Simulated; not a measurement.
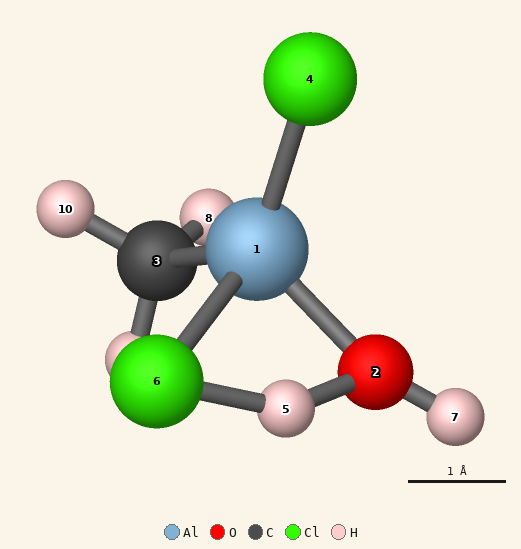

**Figure 1.** The input geometry (ball-and-stick view, seen at a tilt; atoms are numbered from 1 in the order of the input). Sticks mark near contacts. Bond lengths as drawn: Al–C 1.99 Å, Al–Cl 2.04 to 2.31 Å, Al–O 1.77 Å, Cl–H 1.50 Å, C–H 1.09 Å and H–O 0.95 to 1.27 Å.

Geometry relaxation, with input and output: CH5AlCl2O (part 1 of 2)

- system: CH5AlCl2O
- method: RKS PBE0-D4/def2-SVP

The input holds or restrains some coordinates. Figures and captions count atoms from 1; the log counts them from 0 in places.

Input:
```yaml
crystal:
  periodic: [false, false, false]
  atoms:
    - {symbol: Al, position_ang: [-0.202000, 0.604000, 0.193100]}
    - {symbol: O, position_ang: [1.555500, 0.702800, -0.030800]}
    - {symbol: C, position_ang: [-1.008600, -0.960200, -0.727600]}
    - {symbol: Cl, position_ang: [-1.100900, 2.434200, 0.340000]}
    - {symbol: H, position_ang: [1.422000, 0.275400, 1.156100]}
    - {symbol: Cl, position_ang: [0.500300, -0.104600, 2.274600]}
    - {symbol: H, position_ang: [2.396600, 0.899100, -0.437800]}
    - {symbol: H, position_ang: [-1.176500, -0.773500, -1.790000]}
    - {symbol: H, position_ang: [-0.399300, -1.863500, -0.661200]}
    - {symbol: H, position_ang: [-1.987000, -1.213800, -0.316200]}
basis:
  gaussian: {orbitals: def2-SVP}
hamiltonian: {xc: pbe0, dispersion: d4}
relax: {f_tol: 0.04, max_steps: 150, escape_saddle: false, constraints: [{distance: [0, 5]}, {distance: [1, 4]}, {distance: [0, 1]}, {distance: [4, 5]}]}
```

Launched with:
```bash
dft run in.yaml --threads 8 --pin off --events-out ev --progress --plain --max-ram 19148MiB
```

The program's output:
```
Functional definition: PBE0
  name "PBE0"
  cite "Adamo & Barone, J. Chem. Phys. 110, 6158 (1999) doi:10.1063/1.478522"
  cite "Perdew, Burke & Ernzerhof, Phys. Rev. Lett. 77, 3865 (1996) doi:10.1103/PhysRevLett.77.3865"
  parent pbe
  parameter a = 0.25
  parameter kappa = 0.804
  parameter beta = 0.06672455060314922
  exchange = (1 - a)*pbe_x(kappa = kappa, mu = beta*pi^2/3) + a*exact_x
  correlation = pbe_c(beta = beta)
1087 factors; integrals over basis functions are off by at most 3.5e-4 eV
mean field evaluation 1: about -34777.0561 eV, gradient 6.1e1 eV
mean field evaluation 2: about -34771.0927 eV, gradient 8.0e1 eV
mean field evaluation 4: about -34784.8030 eV, gradient 3.0e0 eV
mean field evaluation 8: about -34784.8372 eV, gradient 1.8e-2 eV
mean field -34784.83721572 eV, -1278.3191896680 hartree, gradient 9.2e-6 eV, S^2 0.000000; 0 other end points of the search recorded, 0 dependent functions left out
the calculation of the forces begins
reference -34784.83724374 eV, -1278.3191906981 hartree; 33, 33 occupied and 74, 74 virtual orbitals, 1087 factors
relax step   1: F+E_penalty+E_count = -34785.04647099 eV  Δ(F+E_penalty+E_count) = +0.000e0 eV  max|allowed force component| = 1.791e0 eV/Å  Δτ_max = 0.0000 Å  (26 SCF iters, accepted)
  distance Al 0 - Cl 5 held at 2.308242 Å   reaction = -3.5883e-1 eV/Å
  distance O 1 - H 4 held at 1.268552 Å   reaction = +8.0131e-1 eV/Å
  distance Al 0 - O 1 held at 1.774457 Å   reaction = -5.5646e-1 eV/Å
  distance H 4 - Cl 5 held at 1.498323 Å   reaction = -6.5377e-1 eV/Å
these checks for a lower state are left out or cut short: starts, cluster_reference, orbital_swaps, neighbouring_geometries, increment
1087 factors; integrals over basis functions are off by at most 3.7e-4 eV
mean field evaluation 16: about -34784.9260 eV, gradient 5.1e0 eV
mean field -34784.99490195 eV, -1278.3249845304 hartree, gradient 9.9e-6 eV, S^2 0.000000; 0 other end points of the search recorded, 0 dependent functions left out
the calculation of the forces begins
reference -34784.99493000 eV, -1278.3249855611 hartree; 33, 33 occupied and 74, 74 virtual orbitals, 1087 factors
relax step   2: F+E_penalty+E_count = -34785.20296925 eV  Δ(F+E_penalty+E_count) = -1.565e-1 eV  max|allowed force component| = 2.602e-1 eV/Å  Δτ_max = 0.0963 Å  (29 SCF iters, accepted)
  distance Al 0 - Cl 5 held at 2.308242 Å   reaction = -4.4439e-1 eV/Å
  distance O 1 - H 4 held at 1.268552 Å   reaction = +8.2051e-1 eV/Å
  distance Al 0 - O 1 held at 1.774457 Å   reaction = -9.6219e-1 eV/Å
  distance H 4 - Cl 5 held at 1.498323 Å   reaction = -7.1604e-1 eV/Å
these checks for a lower state are left out or cut short: starts, cluster_reference, orbital_swaps, neighbouring_geometries, increment
1087 factors; integrals over basis functions are off by at most 3.7e-4 eV
mean field -34785.01768138 eV, -1278.3258216590 hartree, gradient 1.0e-5 eV, S^2 0.000000; 0 other end points of the search recorded, 0 dependent functions left out
the calculation of the forces begins
reference -34785.01770936 eV, -1278.3258226872 hartree; 33, 33 occupied and 74, 74 virtual orbitals, 1087 factors
relax step   3: F+E_penalty+E_count = -34785.22595362 eV  Δ(F+E_penalty+E_count) = -2.298e-2 eV  max|allowed force component| = 2.697e-1 eV/Å  Δτ_max = 0.0605 Å  (29 SCF iters, accepted)
  distance Al 0 - Cl 5 held at 2.308242 Å   reaction = -4.0870e-1 eV/Å
  distance O 1 - H 4 held at 1.268552 Å   reaction = +7.8294e-1 eV/Å
  distance Al 0 - O 1 held at 1.774457 Å   reaction = -1.0225e0 eV/Å
  distance H 4 - Cl 5 held at 1.498323 Å   reaction = -7.8751e-1 eV/Å
these checks for a lower state are left out or cut short: starts, cluster_reference, orbital_swaps, neighbouring_geometries, increment
1087 factors; integrals over basis functions are off by at most 3.7e-4 eV
mean field evaluation 32: about -34785.0520 eV, gradient 3.7e-1 eV
mean field -34785.05274086 eV, -1278.3271100710 hartree, gradient 8.8e-6 eV, S^2 0.000000; 0 other end points of the search recorded, 0 dependent functions left out
the calculation of the forces begins
reference -34785.05276866 eV, -1278.3271110928 hartree; 33, 33 occupied and 74, 74 virtual orbitals, 1087 factors
relax step   4: F+E_penalty+E_count = -34785.26125555 eV  Δ(F+E_penalty+E_count) = -3.530e-2 eV  max|allowed force component| = 7.948e-1 eV/Å  Δτ_max = 0.2000 Å  (28 SCF iters, accepted)
  distance Al 0 - Cl 5 held at 2.308242 Å   reaction = -2.2297e-1 eV/Å
  distance O 1 - H 4 held at 1.268552 Å   reaction = +1.0595e-1 eV/Å
  distance Al 0 - O 1 held at 1.774457 Å   reaction = -1.4359e0 eV/Å
  distance H 4 - Cl 5 held at 1.498323 Å   reaction = -9.9473e-1 eV/Å
these checks for a lower state are left out or cut short: starts, cluster_reference, orbital_swaps, neighbouring_geometries, increment
1087 factors; integrals over basis functions are off by at most 3.7e-4 eV
mean field -34785.07383101 eV, -1278.3278851197 hartree, gradient 7.7e-6 eV, S^2 0.000000; 0 other end points of the search recorded, 0 dependent functions left out
the calculation of the forces begins
reference -34785.07385888 eV, -1278.3278861439 hartree; 33, 33 occupied and 74, 74 virtual orbitals, 1087 factors
relax step   5: F+E_penalty+E_count = -34785.28216855 eV  Δ(F+E_penalty+E_count) = -2.091e-2 eV  max|allowed force component| = 1.518e-1 eV/Å  Δτ_max = 0.0411 Å  (29 SCF iters, accepted)
  distance Al 0 - Cl 5 held at 2.308242 Å   reaction = -3.6216e-1 eV/Å
  distance O 1 - H 4 held at 1.268552 Å   reaction = +5.1383e-1 eV/Å
  distance Al 0 - O 1 held at 1.774457 Å   reaction = -1.1028e0 eV/Å
  distance H 4 - Cl 5 held at 1.498323 Å   reaction = -8.5447e-1 eV/Å
these checks for a lower state are left out or cut short: starts, cluster_reference, orbital_swaps, neighbouring_geometries, increment
1087 factors; integrals over basis functions are off by at most 3.7e-4 eV
mean field -34785.09626001 eV, -1278.3287093703 hartree, gradient 1.3e-5 eV, S^2 0.000000; 0 other end points of the search recorded, 0 dependent functions left out
the calculation of the forces begins
reference -34785.09628766 eV, -1278.3287103864 hartree; 33, 33 occupied and 74, 74 virtual orbitals, 1087 factors
relax step   6: F+E_penalty+E_count = -34785.30507850 eV  Δ(F+E_penalty+E_count) = -2.291e-2 eV  max|allowed force component| = 8.874e-2 eV/Å  Δτ_max = 0.1923 Å  (27 SCF iters, accepted)
  distance Al 0 - Cl 5 held at 2.308242 Å   reaction = -3.5125e-1 eV/Å
  distance O 1 - H 4 held at 1.268552 Å   reaction = +4.7968e-1 eV/Å
  distance Al 0 - O 1 held at 1.774457 Å   reaction = -1.2077e0 eV/Å
  distance H 4 - Cl 5 held at 1.498323 Å   reaction = -9.2432e-1 eV/Å
these checks for a lower state are left out or cut short: starts, cluster_reference, orbital_swaps, neighbouring_geometries, increment
1087 factors; integrals over basis functions are off by at most 3.7e-4 eV
mean field -34785.10146900 eV, -1278.3289007970 hartree, gradient 6.3e-6 eV, S^2 0.000000; 0 other end points of the search recorded, 0 dependent functions left out
the calculation of the forces begins
reference -34785.10149663 eV, -1278.3289018124 hartree; 33, 33 occupied and 74, 74 virtual orbitals, 1087 factors
relax step   7: F+E_penalty+E_count = -34785.31047751 eV  Δ(F+E_penalty+E_count) = -5.399e-3 eV  max|allowed force component| = 4.438e-2 eV/Å  Δτ_max = 0.0842 Å  (29 SCF iters, accepted)
  distance Al 0 - Cl 5 held at 2.308242 Å   reaction = -3.6818e-1 eV/Å
  distance O 1 - H 4 held at 1.268552 Å   reaction = +5.3720e-1 eV/Å
  distance Al 0 - O 1 held at 1.774457 Å   reaction = -1.3226e0 eV/Å
  distance H 4 - Cl 5 held at 1.498323 Å   reaction = -9.3428e-1 eV/Å
these checks for a lower state are left out or cut short: starts, cluster_reference, orbital_swaps, neighbouring_geometries, increment
1087 factors; integrals over basis functions are off by at most 3.6e-4 eV
mean field evaluation 64: about -34785.1020 eV, gradient 7.0e-6 eV
mean field -34785.10199503 eV, -1278.3289201283 hartree, gradient 7.0e-6 eV, S^2 0.000000; 0 other end points of the search recorded, 0 dependent functions left out
the calculation of the forces begins
reference -34785.10202267 eV, -1278.3289211439 hartree; 33, 33 occupied and 74, 74 virtual orbitals, 1087 factors
relax step   8: F+E_penalty+E_count = -34785.31104725 eV  Δ(F+E_penalty+E_count) = -5.697e-4 eV  max|allowed force component| = 1.213e-2 eV/Å  Δτ_max = 0.0171 Å  (29 SCF iters, accepted)
```

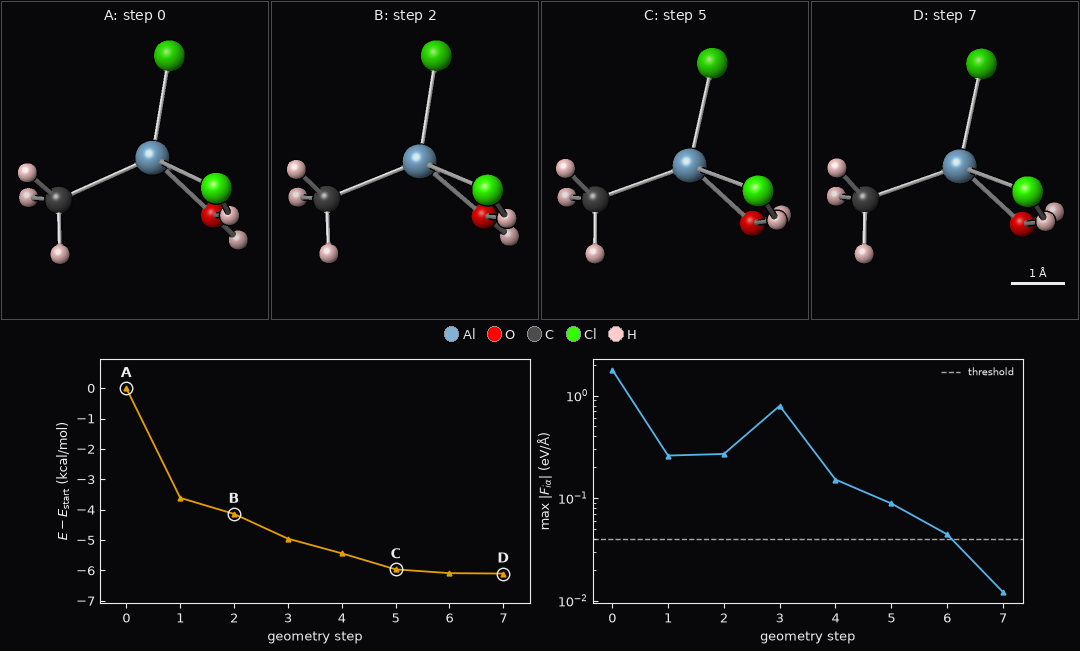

**Figure 2.** Frames of the restrained relaxation (ball-and-stick view, seen at a tilt) above the curves, on which the letters mark them (the first geometry is step 0 here and step 1 in the log).

Run time: the PBE0-D4/def2-SVP run behind this (10 atoms in its input) needed 5.5 s of wall time on 8 threads of Intel Xeon 6975P-C. The host was shared, and the program was a development build.
